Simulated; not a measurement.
## TaSe2 (P6_3/mmc): from the cell to its phonons

The cell of TaSe2 (P6_3/mmc) is at rest. What are its phonons? After the zone centre comes a 3×3×1 q mesh on a 12×12×4 k mesh.

Main program and level: unnamed code; DFT PBEsol, scalar-relativistic, plane waves, PAW; PAW set soft_1.

Experimental background.

“Doping effects on charge density instability in non-centrosymmetric PbxTaSe2” (2015, arxiv:1505.00748) reports for TaSe2, 2H hexagonal, by micro-Raman, 532 nm (single crystal grown by chemical vapour transport, cleaved, 300 K): Raman mode (E2g(1), in-plane Ta-Se stretching) 209 cm⁻¹; Raman mode (A1g, out-of-plane Se vibration) 236 cm⁻¹.

## Step 1: The structure

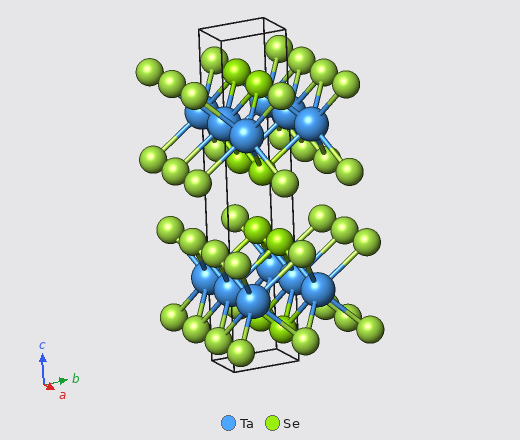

The starting structure, seen slightly off an axis (tantalum blue, selenium green). 2×1×1 cells are drawn. Some periodic images of atoms are drawn too.

## Step 2: Zone-centre response

The cell comes from relaxations at this level that are not shown. The zone centre comes first: it holds the modes that light can see, as far as symmetry allows. No field response is asked, since the mesh shows no gap.

Input file input.yaml:

```yaml
crystal:
  lattice:
    - [3.4168759383, 0.0, 0.0]
    - [-1.7084379691, 2.9591013642, 0.0]
    - [0.0, 0.0, 12.6511924696]
  atoms:
    - { symbol: Ta, position: [0.0, 0.0, 0.25] }
    - { symbol: Ta, position: [0.0, 0.0, 0.75] }
    - { symbol: Se, position: [0.3333333333, 0.6666666667, 0.1179985061] }
    - { symbol: Se, position: [0.6666666667, 0.3333333333, 0.6179985061] }
    - { symbol: Se, position: [0.3333333333, 0.6666666667, 0.3820014939] }
    - { symbol: Se, position: [0.6666666667, 0.3333333333, 0.8820014939] }
kpoints:
  mp_grid: { grid: [12, 12, 4] }
hamiltonian:
  xc: pbesol
  pseudopotentials: { kind: paw, paw: { folder: soft_1 }, xc_functional: pbe }
scf:
  occupations: { method: methfessel_paxton, width: 0.2 }
output:
  eigenvalues: true
phonons:
  method: dfpt
```

On the command line:

```
$ dft run input.yaml --threads 16 --pin off --max-ram 61440MiB --backend cuda --events-out ev --progress --plain --runs-dir out --max-vram 78GiB
```

Numbers of over 12 decimals in the logs are rounded to 6 here.

The program printed:

```text
Engine: dft, aarch64-unknown-linux-gnu
Pseudopotentials: kind: paw
Pseudopotential: Ta, paw, valence charge 13, recommended cutoff 420 eV (normal), soft_1/Ta.paw
Pseudopotential: Se, paw, valence charge 16, recommended cutoff 420 eV (normal), soft_1/Se.paw
Functional definition: PBEsol
  exchange = pbesol_x
  correlation = pbesol_c
device memory: the entry about to start is reckoned to put 14.3 GiB on a device that reports 163.9 GiB free (of which the cap on the GPU budget leaves the run 78.0 GiB)
GPU FFT provider: cuFFT
GPU libraries: cuBLAS 13.8.1, cuFFT 12.4.0, cuSOLVER 12.3.2
GPU matrix products: emulated (plane waves: as basis.precision tells), large ones in fixed point in workspaces of 1.00 GiB
Crystal: 6 atoms, lattice volume = 127.915 Å³
Basis set: ecut = 420 eV, 2467 PW (Γ), exchange–correlation on 48×48×180 points (8 copies of the dense FFT grid, shifted against one another)
Bands: 54, of which v1, the nominal top of the filled ones, is band 45 counted from 1 (44 counted from 0)
Symmetry: 24 space group operations
k-points: 164 of 576 (irreducible under 2 space group operations, time reversal used)
Non-local potential: Ta, projectors of the file, l = 0: 3, l = 1: 2, l = 2: 2, l = 3: 1
Non-local potential: Se, projectors of the file, l = 0: 2, l = 1: 2, l = 2: 3, l = 3: 1
PAW form: soft (Blöchl's): semilocal exchange-correlation on the pseudo side does not see the compensation charge
PAW frozen core: Ta, regenerated for the run's functional, and the local potential with it (the file was generated under x = pbe(κ = 0.804, μ = 0.219515), c = pbe(β = 0.066725))
PAW frozen core: Se, regenerated for the run's functional, and the local potential with it (the file was generated under x = pbe(κ = 0.804, μ = 0.219515), c = pbe(β = 0.066725))
PAW one-centre angular grid: Ta, 590 points (default); XC on 64 Gauss nodes
PAW one-centre angular grid: Se, 590 points (default); XC on 64 Gauss nodes
Initial density: superposition of atomic densities (chi_scale 0.1, normalization cell, long waves kept (reshape's long-wave potential 0.12 eV rms))
Initial wavefunctions: pseudopotential atomic-orbital guess
GPU buffer pool allocated for 51840 grid points (all kernels)
GPU transforms: local potential and band sums: pruned to the plane-wave sphere, on 24×24×90
Functional: x = pbesol(κ = 0.804, μ = 0.123457), c = pbesol(β = 0.046)
SCF iter   1: F=—  HF=-41325.908955 eV  |F-HF|=—  |Δ(HF+E_count)|=         —  Δρ=1.09e-1  dr2=6.97e1  ethr=3.10e-3  ⟨swp⟩=5.5  Hψ=30185  notcnv=0
preconditioner: auto → LDOS  [metal: Δε(μ)=0.033 eV  Ē_g=7.815 eV  σ=0.200 eV  W_gap=0.14  n_scr=40 (ndim 8)  ℏωp=19.1 eV  f_vac=0.013  D(μ)=4.93/eV (n_scr^D=52)  β→1.0]
SCF iter   2: F=—  HF=-41317.120797 eV  |F-HF|=—  |Δ(HF+E_count)|=    8.79e0  S|Δr|=    0.00e0  Δρ=3.35e-2  dr2=2.24e0  ethr=3.10e-3  ⟨swp⟩=4.1  Hψ=20359  notcnv=0  defer=272
SCF iter   3: F=—  HF=-41316.755674 eV  |F-HF|=—  |Δ(HF+E_count)|=   3.65e-1  S|Δr|=    0.00e0  Δρ=8.61e-3  dr2=1.30e-1  ethr=2.49e-3  ⟨swp⟩=2.2  Hψ=14290  notcnv=0  defer=328
SCF iter   4: F=—  HF=-41316.714059 eV  |F-HF|=—  |Δ(HF+E_count)|=   4.16e-2  S|Δr|=    0.00e0  Δρ=1.64e-3  dr2=2.47e-3  ethr=1.45e-4  ⟨swp⟩=2.0  Hψ=16070  notcnv=0  defer=328
SCF iter   5: F=—  HF=-41316.714258 eV  |F-HF|=—  |Δ(HF+E_count)|=   2.00e-4  S|Δr|=    0.00e0  Δρ=5.08e-4  dr2=7.76e-4  ethr=2.74e-6  ⟨swp⟩=2.0  Hψ=15606  notcnv=0  defer=328
SCF iter   6: F=—  HF=-41316.714312 eV  |F-HF|=—  |Δ(HF+E_count)|=   5.37e-5  S|Δr|=    0.00e0  Δρ=1.31e-4  dr2=3.11e-5  ethr=8.63e-7  ⟨swp⟩=2.1  Hψ=11078  notcnv=0  defer=328
SCF iter   7: F=—  HF=-41316.714119 eV  |F-HF|=—  |Δ(HF+E_count)|=   1.93e-4  S|Δr|=    0.00e0  Δρ=4.64e-5  dr2=2.87e-6  ethr=3.45e-8  ⟨swp⟩=2.2  Hψ=15049  notcnv=0  defer=328
SCF iter   8: F=—  HF=-41316.714378 eV  |F-HF|=—  |Δ(HF+E_count)|=   2.59e-4  S|Δr|=    0.00e0  Δρ=1.02e-5  dr2=1.33e-7  ethr=3.19e-9  ⟨swp⟩=2.0  Hψ=15847  notcnv=0  defer=328
SCF iter   9: F=—  HF=-41316.714378 eV  |F-HF|=—  |Δ(HF+E_count)|=   1.81e-8  S|Δr|=    0.00e0  Δρ=2.81e-6  dr2=9.05e-9  ethr=1.48e-10  ⟨swp⟩=2.0  Hψ=15603  notcnv=0  defer=328
SCF iter  10: F=—  HF=-41316.714378 eV  |F-HF|=—  |Δ(HF+E_count)|=  3.13e-10  S|Δr|=    0.00e0  Δρ=6.66e-7  dr2=5.52e-10  ethr=1.01e-11  ⟨swp⟩=2.0  Hψ=10696  notcnv=0  defer=328
SCF iter  11: F=—  HF=-41316.714378 eV  |F-HF|=—  |Δ(HF+E_count)|=  7.28e-11  S|Δr|=    0.00e0  Δρ=1.23e-7  dr2=1.45e-11  ethr=1.00e-12  ⟨swp⟩=1.9  Hψ=9202  notcnv=0  defer=328
SCF iter  12: F=-41316.714378 eV  HF=-41316.714378 eV  |F-HF|=0.00e0  |Δ(HF+E_count)|=  7.28e-12  S|Δr|=    0.00e0  Δρ=1.50e-8  dr2=3.05e-13  ethr=1.00e-12  ⟨swp⟩=10.8  Hψ=42799  notcnv=0
SCF 1 converged in 12 iterations: F = -41316.714378 eV  dr2 = 3.05e-13
  greatest PAW one-centre occupation: 1.000 electrons in one spin orbital (limit 2), on the Se atom at site 5 (counted from 0), in its partial waves of l = 2
device memory: the entry about to start is reckoned to put 0.1 GiB (of the 0.7 GiB reckoned in all, the device holds 0.6 GiB already) on a device that reports 163.3 GiB free (of which the cap on the GPU budget leaves the run 77.7 GiB)
device memory: the entry about to start is reckoned to put 4.2 GiB on a device that reports 163.3 GiB free (of which the cap on the GPU budget leaves the run 77.7 GiB)
NSCF: frozen V_eff on 57 k-points, pencils in batches of 32, up to order 216
device memory: the entry about to start is reckoned to put 4.2 GiB on a device that reports 163.3 GiB free (of which the cap on the GPU budget leaves the run 77.7 GiB)
NSCF: frozen V_eff on 57 k-points
device memory: the entry about to start is reckoned to put 13.9 GiB (of the 14.1 GiB reckoned in all, the device holds 0.2 GiB already) on a device that reports 163.0 GiB free (of which the cap on the GPU budget leaves the run 77.5 GiB)
DFPT response loops at q = (0, 0, 0) (fractional): preconditioner auto → Kerker (q_TF=auto, 2.573 Å⁻¹) (partly filled bands, converged f_vac=0.026); β = 1.00, the filter's whole step (`scf.mixing.beta` (0.50) is not read by the response loops under this deck's `scf.mixing.preconditioner`; to damp them name `kerker` or `kerker_dos`, under which they read `scf.mixing.beta`, and type it under 1.00, their step now; both keys bind the ground state too); Anderson in place of MSR1; while a model of the screening serves, it and β = 1 on shorter waves in the place of filter and β
SCF converged after 12 iterations
Stability not checked: this state was not tested for a lower state beside it, because cold or Methfessel-Paxton smearing, or corrected tetrahedra, fill the levels in a way that the test cannot read (fill_not_monotonic; see scf.lower_state_search)
Free energy (F): -41316.714378 eV
Harris-Foulkes:  -41316.714378 eV  (|F-HF|=0.00e0)
Internal energy: -41316.704685 eV  (E = F + TS)
E sigma→0 (E₀):  -41316.711955 eV
Entropy (-TS):   -0.009693 eV (-1.616 meV/atom)
Fermi energy:    11.149121 eV
--- Per-component energies (eV) ---
  E_band       = -1746.730390
  E_kinetic    = 1231.394414
  E_local      = -11835.992393  (includes V_loc(G=0)·N_el)
  E_nonlocal   = -1428.260235
  E_hartree    = 6041.838307
  E_xc         = -977.258439
  E_vxc        = -830.132362  (∫ρ·V_xc dr)
  E_paw        = -24708.069259  (= ΣΔE_a)
  E_vpaw       = -967.415132  (= ΣTr[D̂ρ^β])
  E_aug_tail   = -0.001296  (compensation charges beyond the density's cutoff)
  E_ewald      = -9644.817016
  E_core_change = 4.461233  (= ΣΔE_core)
  E_smearing   = -0.009693  (= −TS)
  E_closure    = 0.000000  (closes the sum)
  Σ components = -41316.714378   (vs F -41316.714378, Δ=0.00e0)
--- Band table (eV; the first three rows and the last of 164) ---
  k-point 0: bands = [... 41 lower, 10.3237, 10.3237, 11.0943, 11.3539, 12.4741, 14.2845, 14.2845, 14.4360, ... 5 higher]
  k-point 1: bands = [... 41 lower, 10.3170, 10.3170, 10.3902, 11.8560, 12.4189, 14.2972, 14.2972, 14.3962, ... 5 higher]
  k-point 2: bands = [... 41 lower, 10.3001, 10.3001, 10.3001, 12.2316, 12.2316, 14.3366, 14.3366, 14.3366, ... 5 higher]
  k-point 163: bands = [... 41 lower, 8.3734, 9.6375, 9.6375, 11.3049, 11.3049, 13.8819, 13.8819, 14.6701, ... 5 higher]
--- Phonons (Γ-DFPT): 4 representative perturbations + reference (Σ response iterations 20) ---
  ASR residual: 5.358e-5 → 0.000e0 eV/Å²; symmetrization residual: 2.232e-9 eV/Å²
  ASR residual per site (eV/Å²): 2.35e-5 2.35e-5 5.36e-5 5.36e-5 5.36e-5 5.36e-5
  Γ frequencies (cm⁻¹): 0.00 0.00 0.00 20.90 20.90 31.63 134.89 134.89 136.63 136.63 204.87 204.87 207.32 207.32 228.33 233.26 243.33 266.62
  non-analytic LO–TO correction: not included (Born effective charges unavailable; polar crystals: no LO–TO splitting at Γ)
```

The job ended after 6.2 s (1 × NVIDIA GB200 with 16 threads of Arm Neoverse V2, shared host; peak memory 3.3 GiB).

This step gave:

```
volume per atom                                         : 21.32 Å³
gap on the k-mesh                                       : 0 eV
sum-rule residual before enforcement                    : 5.36e-5 eV/Å²
point group                                             : 6/mmm
highest optical mode at the zone centre (no LO-TO term) : 266.6 cm⁻¹
lowest optical zone-centre mode                         : 20.9 cm⁻¹
```

Patterns of degenerate modes are one choice out of their space. The modes at Γ (shares of kinetic energy by element, %):

| mode | frequency (cm⁻¹) | symmetry | Ta % | Se % |
| --- | --- | --- | --- | --- |
| 1 | 0.0 | acoustic | 53 | 47 |
| 2 | 0.0 | acoustic | 53 | 47 |
| 3 | 0.0 | acoustic | 53 | 47 |
| 4 | 20.9 | E2g | 54 | 46 |
| 5 | 20.9 | E2g | 54 | 46 |
| 6 | 31.6 | B1g | 56 | 44 |
| 7 | 134.9 | E1g | 0 | 100 |
| 8 | 134.9 | E1g | 0 | 100 |
| 9 | 136.6 | E2u | 0 | 100 |
| 10 | 136.6 | E2u | 0 | 100 |
| 11 | 204.9 | E2g | 46 | 54 |
| 12 | 204.9 | E2g | 46 | 54 |
| 13 | 207.3 | E1u | 47 | 53 |
| 14 | 207.3 | E1u | 47 | 53 |
| 15 | 228.3 | B2u | 0 | 100 |
| 16 | 233.3 | A1g | 0 | 100 |
| 17 | 243.3 | A2u | 47 | 53 |
| 18 | 266.6 | B1g | 44 | 56 |

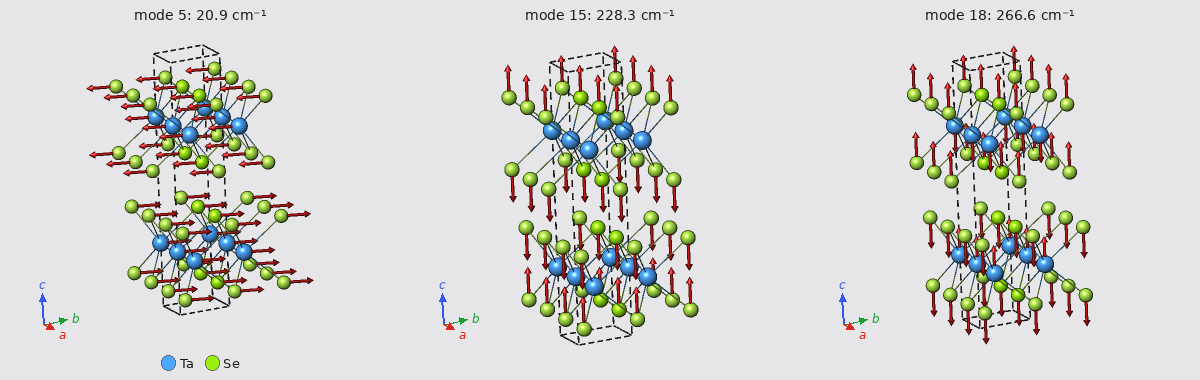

Displacement patterns of modes 5, 15 and 18 at Γ; arrows are exaggerated. 2×1×1 cells are drawn. Some periodic images of atoms are drawn too.

Before it was imposed, the acoustic sum rule was missed by 5.4e-5 eV/Å². Small misses are needed for a sound result but don't prove that mesh and cutoff are converged. The lowest optical mode is real, 20.9 cm⁻¹.

[end of part 1 of 2]

[Logs are printed without paths, hosts, clocks, repeated set-up lines and the standing remarks that a program may print on its own settings, such as how far it seeks lower states.]

[Hosts, paths, dates, database ids (printed as entryN), source tags and the programs' standing remarks are cut or masked in the printed files.]
